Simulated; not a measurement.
# How KZnF₃ refracts light

KZnF₃ in the cubic space group Pm3̄m; a = 4.050 Å. The run used PBEsol and spin–orbit coupling, from independent transitions between the bands, on a mesh of 8 × 8 × 8 k-points with the bands interpolated in between, with Gaussian lines of 0.17 eV full width. The curves follow from the dielectric function.

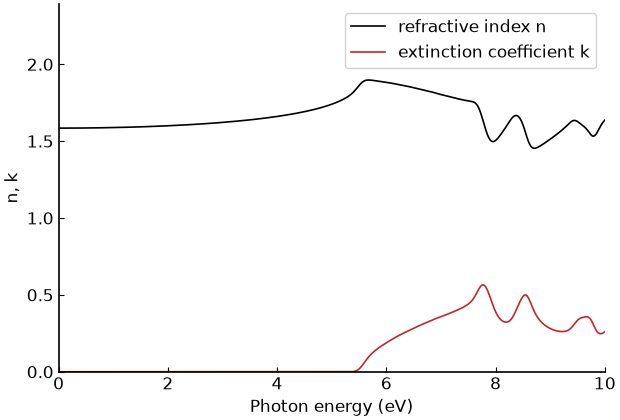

Far below the gap n is 1.58, and at 3 eV it has grown to 1.62. The smallest vertical gap is 5.51 eV. n is largest at 5.7 eV, with 1.90. k, which sets how fast the wave dies away, is largest at 7.8 eV (0.57).

Excitons, which would raise the index near the gap, are left out. Local fields are left out too. The smallest gap of all, 3.70 eV, is indirect; the weak absorption that sets in there needs phonons and is missing here. PBEsol as a rule gives too small a gap, and with it too large a refractive index.

Values given without a source come from calculations.

The run (SCF, optical response and bands, PBEsol, spin-orbit, KZnF3, 5 atoms, k-mesh 6×6×6, cutoff 420 eV, dense mesh 8×8×8) took 50 s on 8 threads of Arm Neoverse V2, shared host.
